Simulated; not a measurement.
# Neighbours in LiMg, shell by shell

LiMg (space group P6̄m2, No. 187); a = 3.105 Å and c = 5.033 Å. Cell and atoms were relaxed with PBEsol.

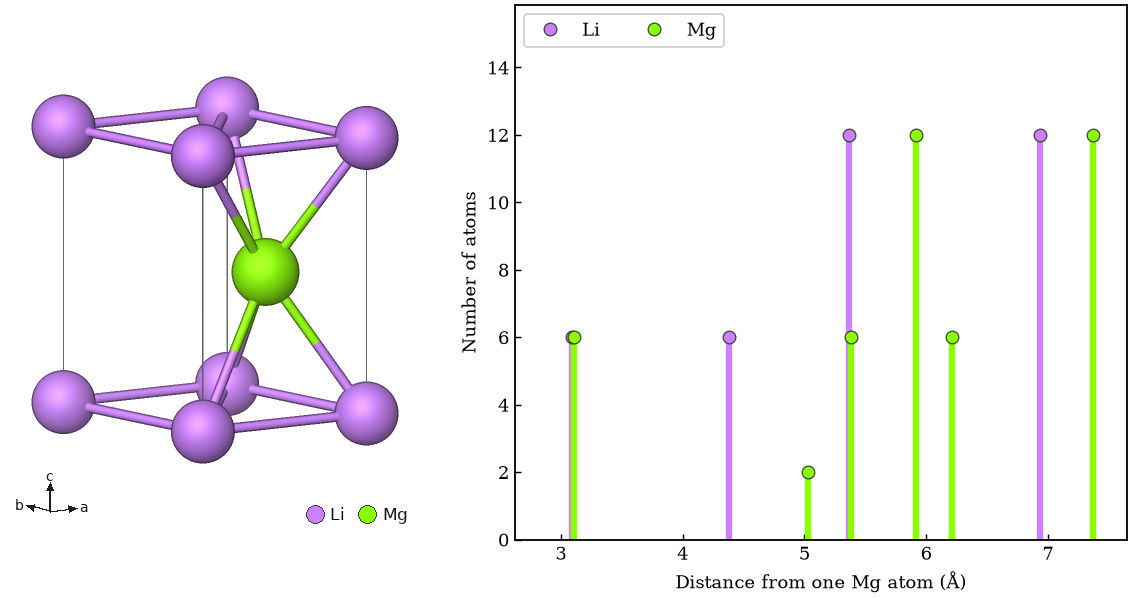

Counting outward from one Mg, the atoms come in shells: 6 Li at 3.09 Å, 6 Mg at 3.11 Å, 6 Li at 4.38 Å and 2 Mg at 5.03 Å. These are the distances at which a pair distribution function of the crystal peaks. The nearest other Mg atoms lie 3.11 Å away, 1.01 times as far as the first shell.

| distance (Å) | element | atoms |
| --- | --- | --- |
| 3.090 | Li | 6 |
| 3.105 | Mg | 6 |
| 4.381 | Li | 6 |
| 5.033 | Mg | 2 |
| 5.370 | Li | 12 |
| 5.379 | Mg | 6 |
| 5.914 | Mg | 12 |
| 6.211 | Mg | 6 |
| 6.937 | Li | 12 |
| 7.366 | Mg | 12 |

The run says nothing on whether this crystal structure is the stable one.

Run time: 4.4 s on 4 threads of Arm Neoverse V2, shared host (cell relaxation, PBEsol, LiMg, 2 atoms, k-mesh 15×15×8, cutoff 420 eV).
